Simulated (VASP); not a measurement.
**Workfunction calculation, with input and output: C (part 1 of 2)**

- system: C (slab, 8 atoms in the cell)
- method: Kohn-Sham DFT of a periodic cell, LDA, VASP PAW LDA potentials, recommended, no spin polarisation (VASP 6.6.1)

The structure derives from an entry of the Crystallography Open Database.

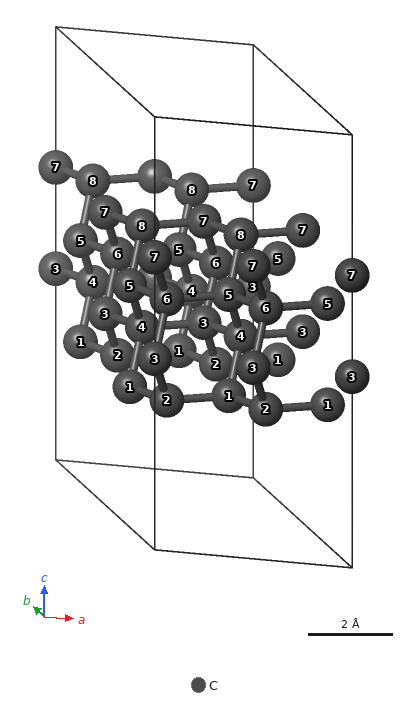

The input geometry (ball-and-stick view of the 2 × 2 repeat of the cell, with the vacuum cut short, seen slightly off an axis; atoms are numbered from 1 in the order of the input). Near neighbours in the crystal (not all of them lie inside the picture): C has 3 C at 1.54 Å; C has 4 C at 1.54 Å.

## INCAR
```
SYSTEM = C
PREC     = Accurate       ! precision mode
ENCUT    = 300            ! plane-wave cutoff, eV
EDIFF    = 1E-6           ! SCF threshold, eV
ISMEAR   = 0              ! smearing method
SIGMA    = 0.05           ! smearing width, eV
LREAL    = .False.        ! projectors in reciprocal space
LASPH    = .True.         ! aspherical terms in the spheres
NELM     = 80             ! most SCF steps
ALGO     = Fast           ! electronic algorithm
ISIF     = 2              ! what is computed and relaxed
LWAVE    = .False.        ! write WAVECAR
LCHARG   = .True.         ! write CHGCAR
LDIPOL   = .True.       
IDIPOL   = 3            
DIPOL    = 0.5 0.5 0.500
GGA      = CA             ! functional
LVHAR    = .True.       
LVACPOTAV= .True.       
KPAR     = 2
```

## KPOINTS
```
regular mesh
0
Gamma
  6 6 1
  0 0 0
```

## POSCAR
```
C
1.0
    2.5220660410      0.0000000000      0.0000000000
   -2.5220660410      3.5667400000      0.0000000000
    0.0000000000      0.0000000000     13.7830990613
C
8
Direct
    0.0000000000      0.5000000000      0.3627631186
    0.2500000000      0.2500000000      0.3627631186
    0.0000000000      0.0000000000      0.4542543729
    0.2500000000      0.7500000000      0.4542543729
    0.0000000000      0.5000000000      0.5457456271
    0.2500000000      0.2500000000      0.5457456271
    0.0000000000      0.0000000000      0.6372368814
    0.2500000000      0.7500000000      0.6372368814
```

Machine: 2 threads of Intel Xeon (Granite Rapids), 96 GiB of memory available, shared host.

Launched with:
```bash
cat potpaw_LDA.64/C/POTCAR > POTCAR
mpirun -np 2 vasp_std > vasp.out
```

## OSZICAR
```
N       E                     dE             d eps       ncg     rms          rms(c)
DAV:   1     0.133396321367E+03    0.13340E+03   -0.11566E+04   720   0.860E+02
DAV:   2    -0.628252325411E+02   -0.19622E+03   -0.18957E+03   949   0.246E+02
DAV:   3    -0.754510311584E+02   -0.12626E+02   -0.12324E+02   822   0.689E+01
DAV:   4    -0.757684982400E+02   -0.31747E+00   -0.31673E+00  1032   0.113E+01
DAV:   5    -0.757746852899E+02   -0.61870E-02   -0.61852E-02   966   0.139E+00    0.993E+00
RMM:   6    -0.738317386137E+02    0.19429E+01   -0.15079E+00   718   0.680E+00    0.558E+00
RMM:   7    -0.732296995960E+02    0.60204E+00   -0.24412E+00   767   0.843E+00    0.127E+00
RMM:   8    -0.732211094705E+02    0.85901E-02   -0.16290E-01   770   0.272E+00    0.503E-01
RMM:   9    -0.732225985773E+02   -0.14891E-02   -0.32254E-02   830   0.102E+00    0.156E-01
RMM:  10    -0.732229122507E+02   -0.31367E-03   -0.62181E-03   786   0.476E-01    0.432E-02
RMM:  11    -0.732233077785E+02   -0.39553E-03   -0.18649E-03   874   0.234E-01    0.498E-02
RMM:  12    -0.732242159848E+02   -0.90821E-03   -0.94651E-04   788   0.142E-01    0.414E-02
RMM:  13    -0.732243592516E+02   -0.14327E-03   -0.27000E-04   796   0.852E-02    0.205E-02
RMM:  14    -0.732246682374E+02   -0.30899E-03   -0.11782E-04   805   0.508E-02    0.923E-03
RMM:  15    -0.732246986980E+02   -0.30461E-04   -0.31778E-05   814   0.260E-02    0.448E-03
RMM:  16    -0.732247404023E+02   -0.41704E-04   -0.74391E-06   658   0.136E-02    0.354E-03
RMM:  17    -0.732247489008E+02   -0.84985E-05   -0.32452E-06   552   0.929E-03    0.973E-04
RMM:  18    -0.732247503277E+02   -0.14269E-05   -0.77247E-07   471   0.487E-03    0.477E-04
RMM:  19    -0.732247505072E+02   -0.17954E-06   -0.20673E-07   412   0.276E-03
   1 F= -.73224751E+02 E0= -.73222535E+02  d E =-.443136E-02
```

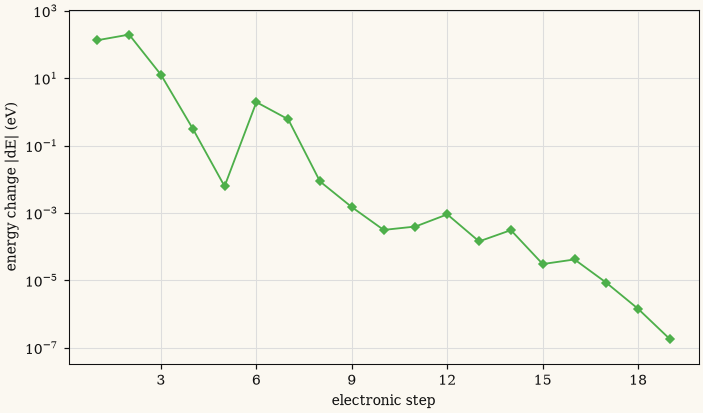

Convergence of the self-consistent field: energy change |dE| against the electronic step. It takes 19 electronic steps. The density is held fixed in the first few steps, and dE rises again when its update begins.

## Parts of OUTCAR
```
SYSTEM = C
   PREC = Accurate
   ENCUT = 300
   EDIFF = 1E-6
   ISMEAR = 0
   LREAL = .False.
   LASPH = .True.
   NELM = 80
   ISIF = 2
   GGA = CA

 ion  position               nearest neighbor table
   1  0.000  0.500  0.363-   2 1.54   2 1.54   4 1.54
   2  0.250  0.250  0.363-   1 1.54   1 1.54   3 1.54
   3  0.000  0.000  0.454-   6 1.54   4 1.54   4 1.54   2 1.54
   4  0.250  0.750  0.454-   5 1.54   3 1.54   3 1.54   1 1.54
   5  0.000  0.500  0.546-   4 1.54   6 1.54   6 1.54   8 1.54
   6  0.250  0.250  0.546-   3 1.54   5 1.54   5 1.54   7 1.54
   7  0.000  0.000  0.637-   8 1.54   8 1.54   6 1.54
   8  0.250  0.750  0.637-   7 1.54   7 1.54   5 1.54

  LATTYP: Found a simple orthorhombic cell.
 ALAT       =     2.5220660410
 B/A-ratio  =     1.4142135622
 C/A-ratio  =     5.4650032304

  Lattice vectors:

 A1 = (   2.5220660410,   0.0000000000,   0.0000000000)
 A2 = (   0.0000000000,   3.5667400000,   0.0000000000)
 A3 = (   0.0000000000,   0.0000000000,  13.7830990613)

Analysis of symmetry for initial positions (statically):
=====================================================================
 Subroutine PRICEL returns:
 Original cell was already a primitive cell.

 Routine SETGRP: Setting up the symmetry group for a
 simple orthorhombic supercell.

 Subroutine GETGRP returns: Found  8 space group operations
 (whereof  2 operations were pure point group operations)
 out of a pool of  8 trial point group operations.

The static configuration has the point symmetry C_1h.
 The point group associated with its full space group is D_2h.

Analysis of symmetry for dynamics (positions and initial velocities):
=====================================================================
 Subroutine PRICEL returns:
 Original cell was already a primitive cell.

 Routine SETGRP: Setting up the symmetry group for a
 simple orthorhombic supercell.

 Subroutine GETGRP returns: Found  8 space group operations
 (whereof  2 operations were pure point group operations)
 out of a pool of  8 trial point group operations.

The dynamic configuration has the point symmetry C_1h.
 The point group associated with its full space group is D_2h.

 Subroutine INISYM returns: Found  8 space group operations
 (whereof  2 operations are pure point group operations),
 and found     1 'primitive' translations

----------------------------------------------------------------------------------------

                                     Primitive cell

  volume of cell :     123.9866

  direct lattice vectors                    reciprocal lattice vectors
     2.522066041  0.000000000  0.000000000     0.396500323  0.280368067  0.000000000
    -2.522066041  3.566740000  0.000000000     0.000000000  0.280368067  0.000000000
     0.000000000  0.000000000 13.783099061     0.000000000  0.000000000  0.072552624

  length of vectors
     2.522066041  4.368346523 13.783099061     0.485611737  0.280368067  0.072552624

  position of ions in fractional coordinates (direct lattice)
     0.000000000  0.500000000  0.362763119
     0.250000000  0.250000000  0.362763119
     0.000000000  0.000000000  0.454254373
     0.250000000  0.750000000  0.454254373
     0.000000000  0.500000000  0.545745627
     0.250000000  0.250000000  0.545745627
     0.000000000  0.000000000  0.637236881
     0.250000000  0.750000000  0.637236881

  ion indices of the primitive-cell ions
   primitive index   ion index
                 1           1
                 2           2
                 3           3
                 4           4
                 5           5
                 6           6
                 7           7
                 8           8

----------------------------------------------------------------------------------------

 KPOINTS: regular mesh

Automatic generation of k-mesh.
 Grid dimensions read from file:
 generate k-points for:    6    6    1

 Generating k-lattice:

  Cartesian coordinates                     Fractional coordinates (reciprocal lattice)
     0.066083387  0.046728011  0.000000000     0.166666667  0.000000000  0.000000000
     0.000000000  0.046728011  0.000000000     0.000000000  0.166666667  0.000000000
     0.000000000  0.000000000  0.072552624     0.000000000  0.000000000  1.000000000

  Length of vectors
     0.080935290  0.046728011  0.072552624

  Shift w.r.t. Gamma in fractional coordinates (k-lattice)
     0.000000000  0.000000000  0.000000000

 Subroutine IBZKPT returns following result:
 ===========================================

 Found     16 irreducible k-points:

 Following reciprocal coordinates:
            Coordinates               Weight
  0.000000  0.000000  0.000000      1.000000
  0.166667  0.000000  0.000000      4.000000
  0.333333  0.000000  0.000000      4.000000
  0.500000 -0.000000  0.000000      1.000000
  0.000000  0.166667  0.000000      2.000000
  0.166667  0.166667  0.000000      4.000000
  0.333333  0.166667  0.000000      2.000000
  0.500000  0.166667  0.000000      2.000000
 -0.333333  0.166667  0.000000      4.000000
 -0.166667  0.166667  0.000000      2.000000
  0.000000  0.333333  0.000000      2.000000
  0.166667  0.333333  0.000000      2.000000
  0.500000  0.333333  0.000000      2.000000
 -0.333333  0.333333  0.000000      2.000000
  0.000000  0.500000  0.000000      1.000000
  0.500000  0.500000  0.000000      1.000000
   k-points           NKPTS =     16   k-points in BZ     NKDIM =     16   number of bands    NBANDS=     21
   number of dos      NEDOS =    301   number of ions     NIONS =      8
   total plane-waves  NPLWV =  31360
   dimension x,y,z NGX =    14 NGY =   28 NGZ =   80
   dimension x,y,z NGXF=    28 NGYF=   56 NGZF=  160
   ions per type =               8
   NGX,Y,Z   is equivalent  to a cutoff of   9.23, 10.66,  9.65 a.u.
   NGXF,Y,Z  is equivalent  to a cutoff of  18.46, 21.31, 19.30 a.u.
 SYSTEM =  C
   PREC   = accura    normal or accurate (medium, high low for compatibility)
   ISTART =      0    job   : 0-new  1-cont  2-samecut
   ICHARG =      2    charge: 1-file 2-atom 10-const
   ISPIN  =      1    spin polarized calculation?
   LNONCOLLINEAR =      F non collinear calculations
   LSORBIT =      F    spin-orbit coupling
   LASPH  =      T    aspherical Exc in radial PAW
   ENCUT  =  300.0 eV  22.05 Ry    4.70 a.u.   3.56  6.17 19.47*2*pi/ulx,y,z
   NELM   =     80;   NELMIN=  2; NELMDL= -5     # of ELM steps
   EDIFF  = 0.1E-05   stopping-criterion for ELM
   LREAL  =      F    real-space projection
   EDIFFG = 0.1E-04   stopping-criterion for IOM
   NSW    =      0    number of steps for IOM
   IBRION =     -1    ionic relax: 0-MD 1-quasi-New 2-CG
   NFREE  =      0    steps in history (QN), initial steepest desc. (CG)
   ISIF   =      2    stress and relaxation
   ISYM   =      2    0-nonsym 1-usesym 2-fastsym
   POTIM  = 0.5000    time-step for ionic-motion
   TEBEG  =    0.0;   TEEND  =   0.0 temperature during run
   PSTRESS=    0.0 pullay stress
   NELECT =      32.0000    total number of electrons
   NUPDOWN=      -1.0000    fix difference up-down
   EMIN   =  10.00;   EMAX   =-10.00  energy-range for DOS
   EFERMI =   0.00;   METHOD = LEGACY
   ISMEAR =     0;   SIGMA  =   0.05  broadening in eV -4-tet -1-fermi 0-gaus
   EFERMI_NEDOS =   21; number of points for ismear=-14 and -15
   IALGO  =     68    algorithm
   IMIX   =      4    mixing-type and parameters
     AMIX     =   0.40;   BMIX     =  1.00
     AMIX_MAG =   1.60;   BMIX_MAG =  1.00
  volume/ion in A,a.u.               =      15.50       104.59
  Fermi-wavevector in a.u.,A,eV,Ry     =   1.042317  1.969694 14.781711  1.086425
  Thomas-Fermi vector in A             =   2.176977
   LORBIT       =      0    0 simple, 1 ext, 2 COOP (PROOUT), +10 PAW based schemes
   GGA     = CA    functional components
   LHFCALC =     F    Hartree Fock is set to
   AEXX    =    0.0000 exact exchange contribution
```

Timing: the VASP run behind this took 7.5 s of wall time on 2 MPI ranks of Intel Xeon 6975P-C (Granite Rapids). The machine was shared, so the time is rough.
